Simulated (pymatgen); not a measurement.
# X-ray and neutron powder patterns of CaCd

CaCd in the cubic space group Pm3̄m, a = 3.809 Å (computed by DFT). The two patterns below are simulations from the same structure, for Cu Kα radiation (1.5418 Å) and neutrons of 1.622 Å (without magnetic scattering). The axis Q = 4π sin θ/λ doesn’t depend on the wavelength, so lines of the same planes stand at the same place.

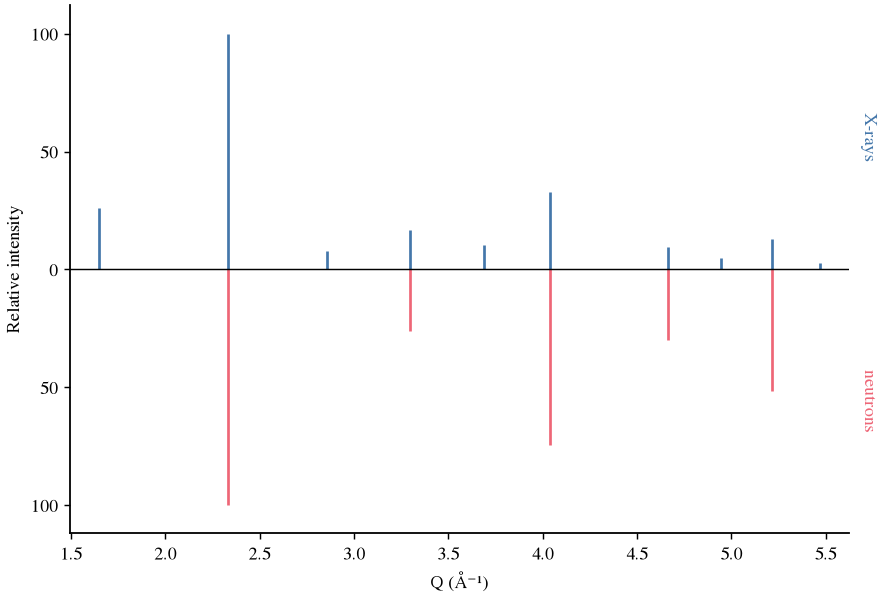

(110), at d = 2.694 Å, is the strongest line with both in the range shown. (211) goes from 33 % with X-rays to 75 % with neutrons. X-rays scatter from electrons, so Cd with 48 of them outweighs Ca with 20, and the atoms' scattering falls off towards high Q. Neutrons scatter from nuclei, without such a fall-off, and with scattering lengths that have nothing to do with the number of electrons: 4.9 fm for Cd and 4.7 fm for Ca. The X-ray pattern was computed with B factors of 0.3 to 0.4 Å², the neutron pattern with the atoms at rest. Both patterns are scaled to their strongest line in the range shown; lines under about 2 % are missing. The run says nothing on whether this crystal structure is the stable one.

Run times and hardware (pymatgen, CaCd), all on 1 thread of Arm Neoverse N1, shared host:

| run | wall time |
| --- | --- |
| X-ray powder pattern | 1.9 s |
| neutron powder pattern | 1.9 s |
